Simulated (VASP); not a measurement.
# Match the bands to the compounds

ZnSe and CdSe in one structure type (F4̄3m), both computed with r²SCAN and spin–orbit coupling in VASP. They differ in one element alone, Zn and Cd, which stand in one column of the periodic table. Each panel has its zero at its own valence-band top.

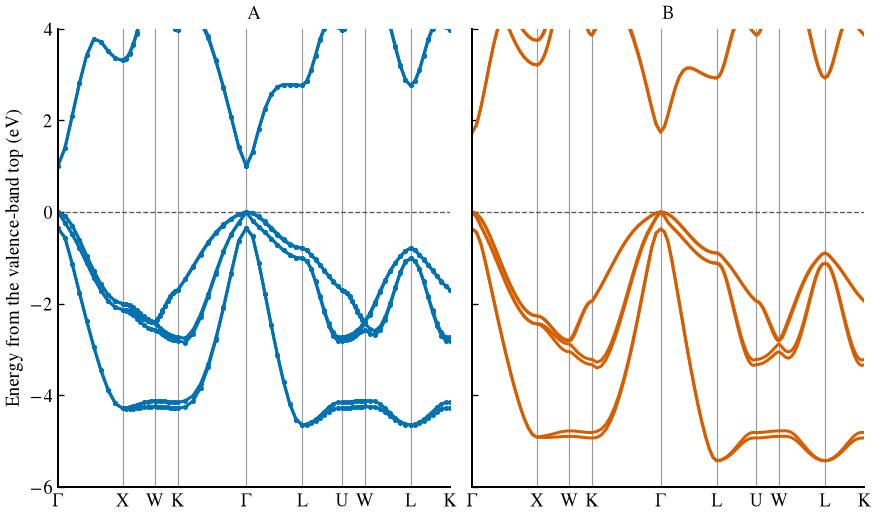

**Which panel shows which compound? The gap falls down the column in these runs.**

A is CdSe and B is ZnSe.

| compound | a (Å) | gap on the path (eV) | kind | valence top | conduction bottom |
| --- | --- | --- | --- | --- | --- |
| ZnSe | 5.67 | 1.74 | direct | Γ | Γ |
| CdSe | 6.05 | 1.00 | direct | Γ | Γ |

Both gaps are direct on this path. Spin–orbit coupling is included.

What the underlying runs cost (VASP, SCF and bands, r2SCAN, spin-orbit, 2 atoms, k-mesh 6×6×6), on shared hosts:

| formula | cutoff | hardware | wall time |
| --- | --- | --- | --- |
| ZnSe | 400 eV | 2 MPI ranks of Intel Xeon 6975P-C (Granite Rapids) | 6.2 min |
| CdSe | 350 eV | 4 MPI ranks of Intel Xeon Platinum 8259CL at 2.50GHz (Skylake/Cascade Lake) | 2.9 min |
